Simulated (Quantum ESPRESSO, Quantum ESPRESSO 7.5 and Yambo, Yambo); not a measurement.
## CsI (Pm-3m): G0W0 with Yambo, start to end

Aim: the G0W0 gap of CsI (Pm-3m) on PBE, step by step.

Calculated with Quantum ESPRESSO 7.5 and Yambo 5.3.0; PBE and many-body steps on it, plane waves.

### 1. The starting structure

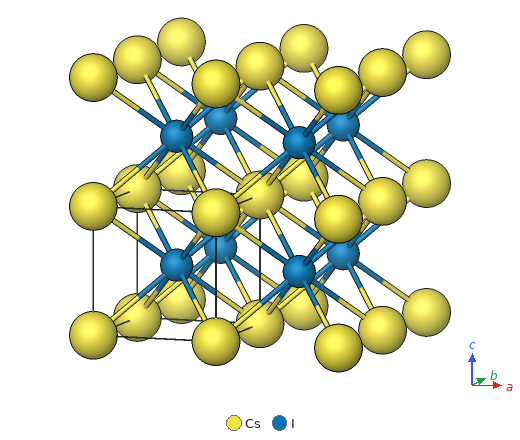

Start, viewed slightly off an axis; caesium yellow, iodine blue. 2×2×2 cells are drawn. Some periodic images of atoms are drawn too.

The cell and positions come from the Crystallography Open Database and are kept as given unless a step says otherwise. Spin-orbit coupling is left out unless a step names it.

### 2. Ground state

This step: Quantum ESPRESSO 7.5; DFT, PBE, plane waves, norm-conserving pseudopotentials.

The ground-state density comes first.

pw.in

```
&control
  calculation = 'scf'
  prefix = 'x'
  outdir = 'o'
  pseudo_dir = 'pseudo'
/
&system
  ibrav = 0
  nat = 2
  ntyp = 2
  ecutwfc = 76.0
  nbnd = 22
  force_symmorphic = .true.
/
&electrons
  conv_thr = 1e-10
  electron_maxstep = 80
  mixing_beta = 0.5
/
ATOMIC_SPECIES
  Cs 132.91 Cs.upf
  I 126.9 I.upf
CELL_PARAMETERS angstrom
  4.5667000000 0.0000000000 0.0000000000
  0.0000000000 4.5667000000 0.0000000000
  0.0000000000 0.0000000000 4.5667000000
ATOMIC_POSITIONS crystal
  Cs 0.0000000000 0.0000000000 0.0000000000
  I 0.5000000000 0.5000000000 0.5000000000
K_POINTS automatic
  4 4 4 0 0 0
```

On the command line:

```console
$ OMP_NUM_THREADS=1 mpirun -n 4 pw.x -nk 4 -in pw.in > pw.out
```

Log:

```text
Program PWSCF v.7.5 starts

     This program is part of the open-source Quantum ESPRESSO suite
     for quantum simulation of materials; please cite
         "P. Giannozzi et al., J. Phys.:Condens. Matter 21 395502 (2009);
         "P. Giannozzi et al., J. Phys.:Condens. Matter 29 465901 (2017);
         "P. Giannozzi et al., J. Chem. Phys. 152 154105 (2020);
     in publications or presentations arising from this work. More details at
     Message from routine setup:
     using ibrav=0 with symmetry is DISCOURAGED, use correct ibrav instead

     G-vector sticks info

     bravais-lattice index     =            0
     lattice parameter (alat)  =       8.6298  a.u.
     unit-cell volume          =     642.6937 (a.u.)^3
     number of atoms/cell      =            2
     number of atomic types    =            2
     number of electrons       =        34.00
     number of Kohn-Sham states=           22
     kinetic-energy cutoff     =      76.0000  Ry
     charge density cutoff     =     304.0000  Ry
     scf convergence threshold =      1.0E-10
     mixing beta               =       0.5000
     number of iterations used =            8  plain     mixing
     Exchange-correlation= PBE
                           (   1   4   3   4   0   0   0)

     celldm(1)=   8.629812  celldm(2)=   0.000000  celldm(3)=   0.000000
     celldm(4)=   0.000000  celldm(5)=   0.000000  celldm(6)=   0.000000

     crystal axes: (cart. coord. in units of alat)
               a(1) = (   1.000000   0.000000   0.000000 )
               a(2) = (   0.000000   1.000000   0.000000 )
               a(3) = (   0.000000   0.000000   1.000000 )

     reciprocal axes: (cart. coord. in units 2 pi/alat)
               b(1) = (  1.000000  0.000000  0.000000 )
               b(2) = (  0.000000  1.000000  0.000000 )
               b(3) = (  0.000000  0.000000  1.000000 )
     Pseudo is Norm-conserving + core correction, Zval =  9.0
     Generated using ONCVPSP code by D. R. Hamann
     Using radial grid of 2414 points,  8 beta functions with:
     Pseudo is Norm-conserving + core correction, Zval = 25.0
     Generated using ONCVPSP code by D. R. Hamann
     Using radial grid of 1188 points,  8 beta functions with:
     Cs                9.00   132.91000     Cs( 1.00)
     I                25.00   126.90000     I ( 1.00)

     48 Sym. Ops., with inversion, found

   Cartesian axes

     site n.     atom                  positions (alat units)
         1        Cs     tau(   1) = (   0.0000000   0.0000000   0.0000000  )
         2        I      tau(   2) = (   0.5000000   0.5000000   0.5000000  )

     number of k points=    10
                       cart. coord. in units 2pi/alat
        k(    1) = (   0.0000000   0.0000000   0.0000000), wk =   0.0312500
        k(    2) = (   0.0000000   0.0000000   0.2500000), wk =   0.1875000
        k(    3) = (   0.0000000   0.0000000  -0.5000000), wk =   0.0937500
        k(    4) = (   0.0000000   0.2500000   0.2500000), wk =   0.3750000
        k(    5) = (   0.0000000   0.2500000  -0.5000000), wk =   0.3750000
        k(    6) = (   0.0000000  -0.5000000  -0.5000000), wk =   0.0937500
        k(    7) = (   0.2500000   0.2500000   0.2500000), wk =   0.2500000
        k(    8) = (   0.2500000   0.2500000  -0.5000000), wk =   0.3750000
        k(    9) = (   0.2500000  -0.5000000  -0.5000000), wk =   0.1875000
        k(   10) = (  -0.5000000  -0.5000000  -0.5000000), wk =   0.0312500

     Dense  grid:    57555 G-vectors     FFT dimensions: (  48,  48,  48)

     Initial potential from superposition of free atoms

     starting charge      33.9618, renormalised to      34.0000
     Starting wfcs are   18 randomized atomic wfcs +    4 random wfcs

     per-process dynamical memory:    42.0 Mb

     Self-consistent Calculation

     iteration #  1     ecut=    76.00 Ry     beta= 0.50

     Threshold (ethr) on eigenvalues was too large:
     Diagonalizing with lowered threshold

     total energy              =    -672.30520551 Ry
     estimated scf accuracy    <       0.02693173 Ry

     iteration #  2     ecut=    76.00 Ry     beta= 0.50

     total energy              =    -672.30858329 Ry
     estimated scf accuracy    <       0.00233740 Ry

     iteration #  3     ecut=    76.00 Ry     beta= 0.50

     total energy              =    -672.30906874 Ry
     estimated scf accuracy    <       0.00026370 Ry

     iteration #  4     ecut=    76.00 Ry     beta= 0.50

     total energy              =    -672.30913023 Ry
     estimated scf accuracy    <       0.00002995 Ry

     iteration #  5     ecut=    76.00 Ry     beta= 0.50

     total energy              =    -672.30913726 Ry
     estimated scf accuracy    <       0.00000044 Ry

     iteration #  6     ecut=    76.00 Ry     beta= 0.50

     total energy              =    -672.30913785 Ry
     estimated scf accuracy    <       0.00000007 Ry

     iteration #  7     ecut=    76.00 Ry     beta= 0.50

     total energy              =    -672.30913788 Ry
     estimated scf accuracy    <       0.00000003 Ry

     iteration #  8     ecut=    76.00 Ry     beta= 0.50

     End of self-consistent calculation

          k = 0.0000 0.0000 0.0000 (  7123 PWs)   bands (ev):

  -169.0729-115.9300-115.9300-115.9300 -38.3161 -38.3161 -38.3161 -38.3024
   -38.3024 -15.8789  -6.1663  -2.5761  -2.5761  -2.5761   4.4149   4.4149
     4.4149   8.3877   8.7083   8.7083  12.2976  12.2976

          k = 0.0000 0.0000 0.2500 (  7156 PWs)   bands (ev):

  -169.0729-115.9301-115.9300-115.9300 -38.3222 -38.3222 -38.3143 -38.3130
   -38.3060 -15.8666  -6.1714  -2.6524  -2.5446  -2.5446   3.5700   4.3416
     4.3416   9.0700   9.5056   9.9535  12.1772  12.1774

          k = 0.0000 0.0000-0.5000 (  7224 PWs)   bands (ev):

  -169.0730-115.9302-115.9302-115.9302 -38.3354 -38.3354 -38.3276 -38.3273
   -38.3177 -15.8543  -6.1799  -2.7128  -2.5125  -2.5125   2.9526   4.2650
     4.2650   9.7200  11.0037  11.2403  11.2602  12.4220

          k = 0.0000 0.2500 0.2500 (  7179 PWs)   bands (ev):

     [... further k-points ...]

     highest occupied, lowest unoccupied level (ev):     4.5004    8.3877

!    total energy              =    -672.30913788 Ry
     estimated scf accuracy    <          6.7E-11 Ry

     The total energy is the sum of the following terms:
     one-electron contribution =    -575.77653840 Ry
     hartree contribution      =     270.56019545 Ry
     xc contribution           =     -93.15830752 Ry
     ewald contribution        =    -273.93448741 Ry

     convergence has been achieved in   8 iterations

     XML data file, charge density, pseudopotentials, collected wavefunctions

=------------------------------------------------------------------------------=
   JOB DONE.
=------------------------------------------------------------------------------=
```

Wall time 7.7 s (4 MPI ranks of Arm Neoverse V1, shared host); peak memory 0.33 GiB.

This step gave:

```
total energy               : -9147.2318 eV
gap                        : 3.887 eV
k of the valence top       : 0, -0.5, -0.5
k of the conduction bottom : 0, 0, 0
least direct gap           : 3.973 eV
```

The gap is indirect, with the least direct gap 0.09 eV higher.

### 3. Bands along the symmetry lines

Levels along a band path, at the cheap level, show where the edges lie and whether the meshes to come will hold them.

pw.in

```
&control
  calculation = 'bands'
  prefix = 'x'
  outdir = 'o'
  pseudo_dir = 'pseudo'
/
&system
  ibrav = 0
  nat = 2
  ntyp = 2
  ecutwfc = 76.0
  nbnd = 23
  force_symmorphic = .true.
/
&electrons
  conv_thr = 1e-9
  electron_maxstep = 80
  diago_full_acc = .true.
  diago_thr_init = 5e-6
/
ATOMIC_SPECIES
  Cs 132.91 Cs.upf
  I 126.9 I.upf
CELL_PARAMETERS angstrom
  4.5667000000 0.0000000000 0.0000000000
  0.0000000000 4.5667000000 0.0000000000
  0.0000000000 0.0000000000 4.5667000000
ATOMIC_POSITIONS crystal
  Cs 0.0000000000 0.0000000000 0.0000000000
  I 0.5000000000 0.5000000000 0.5000000000
K_POINTS crystal
  50
  0.00000000 0.00000000 0.00000000 1
  0.00000000 0.06250000 0.00000000 1
  0.00000000 0.12500000 0.00000000 1
  0.00000000 0.18750000 0.00000000 1
  0.00000000 0.25000000 0.00000000 1
  0.00000000 0.31250000 0.00000000 1
  0.00000000 0.37500000 0.00000000 1
  0.00000000 0.43750000 0.00000000 1
  0.00000000 0.50000000 0.00000000 1
  0.06250000 0.50000000 0.00000000 1
  0.12500000 0.50000000 0.00000000 1
  0.18750000 0.50000000 0.00000000 1
  0.25000000 0.50000000 0.00000000 1
  0.31250000 0.50000000 0.00000000 1
  0.37500000 0.50000000 0.00000000 1
  0.43750000 0.50000000 0.00000000 1
  0.50000000 0.50000000 0.00000000 1
  0.43750000 0.43750000 0.00000000 1
  0.37500000 0.37500000 0.00000000 1
  0.31250000 0.31250000 0.00000000 1
  0.25000000 0.25000000 0.00000000 1
  0.18750000 0.18750000 0.00000000 1
  0.12500000 0.12500000 0.00000000 1
  0.06250000 0.06250000 0.00000000 1
  0.00000000 0.00000000 0.00000000 1
  0.06250000 0.06250000 0.06250000 1
  0.12500000 0.12500000 0.12500000 1
  0.18750000 0.18750000 0.18750000 1
  0.25000000 0.25000000 0.25000000 1
  0.31250000 0.31250000 0.31250000 1
  0.37500000 0.37500000 0.37500000 1
  0.43750000 0.43750000 0.43750000 1
  0.50000000 0.50000000 0.50000000 1
  0.43750000 0.50000000 0.43750000 1
  0.37500000 0.50000000 0.37500000 1
  0.31250000 0.50000000 0.31250000 1
  0.25000000 0.50000000 0.25000000 1
  0.18750000 0.50000000 0.18750000 1
  0.12500000 0.50000000 0.12500000 1
  0.06250000 0.50000000 0.06250000 1
  0.00000000 0.50000000 0.00000000 1
  0.50000000 0.50000000 0.50000000 1
  0.50000000 0.50000000 0.43750000 1
  0.50000000 0.50000000 0.37500000 1
  0.50000000 0.50000000 0.31250000 1
  0.50000000 0.50000000 0.25000000 1
  0.50000000 0.50000000 0.18750000 1
  0.50000000 0.50000000 0.12500000 1
  0.50000000 0.50000000 0.06250000 1
  0.50000000 0.50000000 0.00000000 1
```

Log:

```text
[banner, memory and clock lines left out]
Program PWSCF v.7.5 starts

     Atomic positions and unit cell read from directory:
     o/x.save/

     Message from routine setup:
     using ibrav=0 with symmetry is DISCOURAGED, use correct ibrav instead

     G-vector sticks info

     bravais-lattice index     =            0
     lattice parameter (alat)  =       8.6298  a.u.
     unit-cell volume          =     642.6937 (a.u.)^3
     number of atoms/cell      =            2
     number of atomic types    =            2
     number of electrons       =        34.00
     number of Kohn-Sham states=           23
     kinetic-energy cutoff     =      76.0000  Ry
     charge density cutoff     =     304.0000  Ry
     Exchange-correlation= PBE
                           (   1   4   3   4   0   0   0)

     celldm(1)=   8.629812  celldm(2)=   0.000000  celldm(3)=   0.000000
     celldm(4)=   0.000000  celldm(5)=   0.000000  celldm(6)=   0.000000

     crystal axes: (cart. coord. in units of alat)
               a(1) = (   1.000000   0.000000   0.000000 )
               a(2) = (   0.000000   1.000000   0.000000 )
               a(3) = (   0.000000   0.000000   1.000000 )

     reciprocal axes: (cart. coord. in units 2 pi/alat)
               b(1) = (  1.000000  0.000000  0.000000 )
               b(2) = (  0.000000  1.000000  0.000000 )
               b(3) = (  0.000000  0.000000  1.000000 )
     Pseudo is Norm-conserving + core correction, Zval =  9.0
     Generated using ONCVPSP code by D. R. Hamann
     Using radial grid of 2414 points,  8 beta functions with:
     Pseudo is Norm-conserving + core correction, Zval = 25.0
     Generated using ONCVPSP code by D. R. Hamann
     Using radial grid of 1188 points,  8 beta functions with:
     Cs                9.00   132.91000     Cs( 1.00)
     I                25.00   126.90000     I ( 1.00)

     48 Sym. Ops., with inversion, found

   Cartesian axes

     site n.     atom                  positions (alat units)
         1        Cs     tau(   1) = (   0.0000000   0.0000000   0.0000000  )
         2        I      tau(   2) = (   0.5000000   0.5000000   0.5000000  )

     number of k points=    50
                       cart. coord. in units 2pi/alat
        k(    1) = (   0.0000000   0.0000000   0.0000000), wk =   0.0400000
        k(    2) = (   0.0000000   0.0625000   0.0000000), wk =   0.0400000
        k(    3) = (   0.0000000   0.1250000   0.0000000), wk =   0.0400000
[...]
[... 38 further rows ...]
        k(   49) = (   0.5000000   0.5000000   0.0625000), wk =   0.0400000
        k(   50) = (   0.5000000   0.5000000   0.0000000), wk =   0.0400000

     Dense  grid:    57555 G-vectors     FFT dimensions: (  48,  48,  48)

     The potential is recalculated from file :
     o/x.save/charge-density

     Starting wfcs are   18 randomized atomic wfcs +    5 random wfcs

     Band Structure Calculation

     End of band structure calculation

          k = 0.0000 0.0000 0.0000 (  7123 PWs)   bands (ev):

  -169.0728-115.9300-115.9300-115.9300 -38.3161 -38.3161 -38.3161 -38.3024
   -38.3024 -15.8789  -6.1663  -2.5761  -2.5761  -2.5761   4.4149   4.4149
     4.4149   8.3877   8.7083   8.7084  12.2976  12.2976  12.2976

          k = 0.0000 0.0625 0.0000 (  7132 PWs)   bands (ev):

  -169.0728-115.9300-115.9300-115.9300 -38.3187 -38.3187 -38.3171 -38.3030
   -38.3029 -15.8780  -6.1666  -2.5825  -2.5737  -2.5737   4.3355   4.4094
     4.4094   8.4840   8.7317   8.7951  12.2786  12.2786  12.3152

          k = 0.0000 0.1250 0.0000 (  7140 PWs)   bands (ev):

  -169.0728-115.9300-115.9300-115.9300 -38.3175 -38.3175 -38.3158 -38.3107
   -38.3033 -15.8753  -6.1675  -2.6001  -2.5669  -2.5669   4.1274   4.3938
     4.3938   8.7352   8.8013   9.0558  12.2341  12.2341  12.3669

[...]
k = 0.5000 0.5000 0.0625 (  7204 PWs)   bands (ev):

  -169.0729-115.9301-115.9301-115.9301 -38.3345 -38.3286 -38.3286 -38.3177
   -38.3146 -15.8312  -5.9946  -2.9351  -2.9351  -2.4876   3.6306   3.6306
     4.4331   8.8443   9.5608  10.6506  10.6506  14.0833  14.0839

          k = 0.5000 0.5000 0.0000 (  7184 PWs)   bands (ev):

  -169.0729-115.9301-115.9301-115.9300 -38.3299 -38.3253 -38.3253 -38.3137
   -38.3085 -15.8320  -5.9983  -2.9392  -2.9392  -2.4732   3.6481   3.6481
     4.5003   8.7699   9.4446  10.6309  10.6309  14.0853  14.1163

     XML data file, pseudopotentials, collected wavefunctions
```

It took 10 s on 4 MPI ranks; peak memory 0.3 GiB; 41 s of CPU time.

Numbers from this step:

| Quantity | Value |
| --- | --- |
| gap | 3.887 eV |
| k of the valence top | 0.5, 0.5, 0 |
| k of the conduction bottom | 0, 0, 0 |
| least direct gap | 3.973 eV |

The gap is 3.887 eV, as in the run before at this level.

The electronic bands at the labelled points (eV, zero at the top of the highest filled band):

```csv
point,band 14,band 15,band 16,band 17,band 18,band 19,band 20,band 21
Γ,-7.08,-0.09,-0.09,-0.09,3.89,4.21,4.21,7.80
X,-7.01,-1.55,-0.24,-0.24,5.22,6.50,6.74,6.76
M,-6.97,-0.85,-0.85,0.00,4.27,4.94,6.13,6.13
Γ,-7.08,-0.09,-0.09,-0.09,3.89,4.21,4.21,7.80
R,-7.33,-1.29,-1.29,-1.29,7.20,7.20,7.20,7.87
X,-7.01,-1.55,-0.24,-0.24,5.22,6.50,6.74,6.76
jump to R,-7.33,-1.29,-1.29,-1.29,7.20,7.20,7.20,7.87
M,-6.97,-0.85,-0.85,0.00,4.27,4.94,6.13,6.13
```

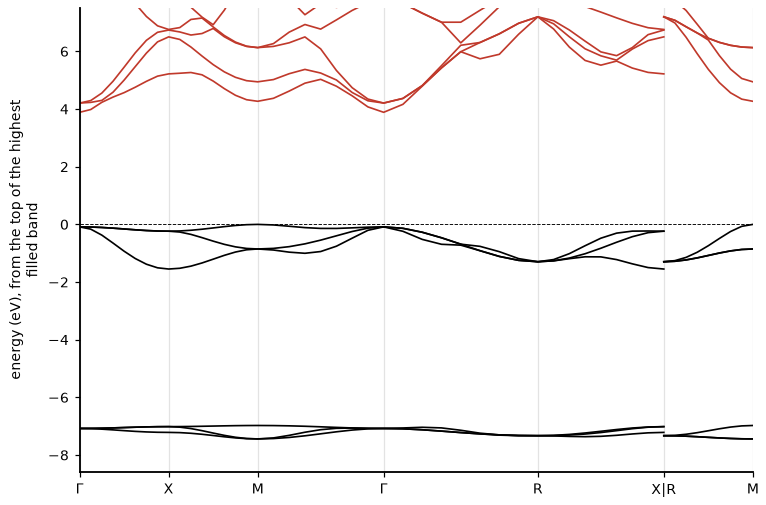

Electronic bands along the path; lines of filled and empty bands in two colours.

### 4. Empty states on the mesh, 4×4×4 mesh, 157 bands

The sums over transitions need many empty states on a uniform mesh; this step solves for them.

pw.in

```
&control
  calculation = 'nscf'
  prefix = 'x'
  outdir = 'o'
  pseudo_dir = 'pseudo'
/
&system
  ibrav = 0
  nat = 2
  ntyp = 2
  ecutwfc = 76.0
  nbnd = 157
  force_symmorphic = .true.
/
&electrons
  conv_thr = 1e-9
  electron_maxstep = 80
  diago_full_acc = .true.
  diago_thr_init = 5e-6
/
ATOMIC_SPECIES
  Cs 132.91 Cs.upf
  I 126.9 I.upf
CELL_PARAMETERS angstrom
  4.5667000000 0.0000000000 0.0000000000
  0.0000000000 4.5667000000 0.0000000000
  0.0000000000 0.0000000000 4.5667000000
ATOMIC_POSITIONS crystal
  Cs 0.0000000000 0.0000000000 0.0000000000
  I 0.5000000000 0.5000000000 0.5000000000
K_POINTS automatic
  4 4 4 0 0 0
```

Log:

```text
[banner, memory and clock lines left out]
Program PWSCF v.7.5 starts

     Atomic positions and unit cell read from directory:
     o/x.save/

     Message from routine setup:
     using ibrav=0 with symmetry is DISCOURAGED, use correct ibrav instead

     G-vector sticks info

     bravais-lattice index     =            0
     lattice parameter (alat)  =       8.6298  a.u.
     unit-cell volume          =     642.6937 (a.u.)^3
     number of atoms/cell      =            2
     number of atomic types    =            2
     number of electrons       =        34.00
     number of Kohn-Sham states=          157
     kinetic-energy cutoff     =      76.0000  Ry
     charge density cutoff     =     304.0000  Ry
     Exchange-correlation= PBE
                           (   1   4   3   4   0   0   0)

     celldm(1)=   8.629812  celldm(2)=   0.000000  celldm(3)=   0.000000
     celldm(4)=   0.000000  celldm(5)=   0.000000  celldm(6)=   0.000000

     crystal axes: (cart. coord. in units of alat)
               a(1) = (   1.000000   0.000000   0.000000 )
               a(2) = (   0.000000   1.000000   0.000000 )
               a(3) = (   0.000000   0.000000   1.000000 )

     reciprocal axes: (cart. coord. in units 2 pi/alat)
               b(1) = (  1.000000  0.000000  0.000000 )
               b(2) = (  0.000000  1.000000  0.000000 )
               b(3) = (  0.000000  0.000000  1.000000 )
     Pseudo is Norm-conserving + core correction, Zval =  9.0
     Generated using ONCVPSP code by D. R. Hamann
     Using radial grid of 2414 points,  8 beta functions with:
     Pseudo is Norm-conserving + core correction, Zval = 25.0
     Generated using ONCVPSP code by D. R. Hamann
     Using radial grid of 1188 points,  8 beta functions with:
     Cs                9.00   132.91000     Cs( 1.00)
     I                25.00   126.90000     I ( 1.00)

     48 Sym. Ops., with inversion, found

   Cartesian axes

     site n.     atom                  positions (alat units)
         1        Cs     tau(   1) = (   0.0000000   0.0000000   0.0000000  )
         2        I      tau(   2) = (   0.5000000   0.5000000   0.5000000  )

     number of k points=    10
                       cart. coord. in units 2pi/alat
        k(    1) = (   0.0000000   0.0000000   0.0000000), wk =   0.0312500
        k(    2) = (   0.0000000   0.0000000   0.2500000), wk =   0.1875000
        k(    3) = (   0.0000000   0.0000000  -0.5000000), wk =   0.0937500
[...]
k(    9) = (   0.2500000  -0.5000000  -0.5000000), wk =   0.1875000
        k(   10) = (  -0.5000000  -0.5000000  -0.5000000), wk =   0.0312500

     Dense  grid:    57555 G-vectors     FFT dimensions: (  48,  48,  48)

     The potential is recalculated from file :
     o/x.save/charge-density

     Starting wfcs are   18 randomized atomic wfcs +  139 random wfcs

     Band Structure Calculation

     End of band structure calculation

          k = 0.0000 0.0000 0.0000 (  7123 PWs)   bands (ev):

  -169.0728-115.9300-115.9300-115.9300 -38.3161 -38.3161 -38.3161 -38.3024
   -38.3024 -15.8789  -6.1663  -2.5761  -2.5761  -2.5761   4.4149   4.4149
     4.4149   8.3877   8.7083   8.7083  12.2976  12.2976  12.2976  14.7735
    14.7735  15.9352  15.9352  15.9352  16.8540  16.8540  16.8540  18.3279
[...]
[... 8 further rows ...]
[...]
70.9455  70.9456  71.3483  71.4613  71.4613

          k = 0.0000 0.0000 0.2500 (  7156 PWs)   bands (ev):

  -169.0728-115.9301-115.9300-115.9300 -38.3222 -38.3222 -38.3143 -38.3130
[...]
[... 8 further rows ...]
[...]
71.6306  71.6306  71.9773  72.0318  72.0512

          k = 0.0000 0.0000-0.5000 (  7224 PWs)   bands (ev):

  -169.0729-115.9302-115.9301-115.9301 -38.3354 -38.3354 -38.3275 -38.3273
[...]
38.3749  38.5163  39.2153  39.4885  40.0051  40.0051  40.6672  40.6672
     [... 8 further rows ...]
    70.7930  70.7930  70.8370  71.1224  71.4341  71.8787  72.2008  72.2330
    72.3418  72.3418  72.6305  72.6305  72.9211

          k = 0.0000 0.2500 0.2500 (  7179 PWs)   bands (ev):

     [... further k-points ...]

     highest occupied, lowest unoccupied level (ev):     4.5003    8.3877

     XML data file, pseudopotentials, collected wavefunctions
```

It took 37 s on 4 MPI ranks; peak memory 0.6 GiB; 2.5 min of CPU time.

Numbers from this step:

```yaml
gap: 3.887 eV
k_of_the_valence_top: 0, -0.5, -0.5
k_of_the_conduction_bottom: 0, 0, 0
least_direct_gap: 3.973 eV
k_points_computed: 10
lowest_point_of_the_top_converged_band_above_the_valence_top: 62.4554 eV
```

On this mesh the gap is 3.887 eV.

[end of part 1 of 2]

[Paths, hosts, dates, memory and timing lines, banners, echoed tables and standing remarks are left out of the program output.]

[Logs are printed without paths, hosts, clocks, repeated set-up lines and the standing remarks that a program may print on its own settings, such as how far it seeks lower states.]

[Runs of the session that timed out or met a known fault of the program may be left out.]

[Hosts, paths, dates, database ids (printed as entryN), source tags and the programs' standing remarks are cut or masked in the printed files.]
